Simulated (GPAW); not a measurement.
# GeS and SnS side by side

GeS and SnS in single layers of one structure, both computed with PBE in GPAW. They differ in one element alone, Ge and Sn, which stand in one column of the periodic table. Each panel has its zero at its own valence-band top.

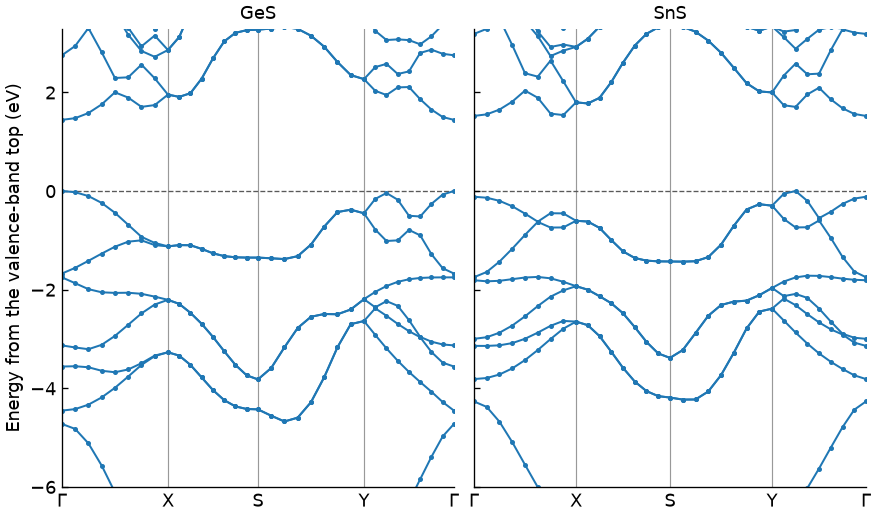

| compound | a (Å) | gap on the path (eV) | kind | valence top | conduction bottom |
| --- | --- | --- | --- | --- | --- |
| GeS | 3.65 | 1.44 | direct | Γ | Γ |
| SnS | 3.99 | 1.52 | indirect | between Y and Γ (about 25 % of the way from Y) | Γ |

From GeS to SnS the gap rises, from 1.44 to 1.52 eV. GeS is direct and SnS is indirect. Spin–orbit coupling is left out, which matters most for the heaviest of them.

Wall times in the study that this comes from, which may hold more runs than are used here (GPAW, PBE, 4 atoms, cutoff 450 eV):

| run | formula | k-mesh | hardware | wall time |
| --- | --- | --- | --- | --- |
| SCF | GeS | 10×8×1 | 8 MPI ranks of Arm Neoverse V2, shared host | 11 s |
| bands | GeS | – | 8 MPI ranks of Arm Neoverse V2, shared host | 7.8 s |
| SCF | SnS | 8×8×1 | 8 MPI ranks of Arm Neoverse V1, shared host | 47 s |
| bands | SnS | – | 8 MPI ranks of Arm Neoverse V1, overloaded host | 92 s |

Each time is that of one step. Some steps read the files of earlier runs, which need not all be listed here.
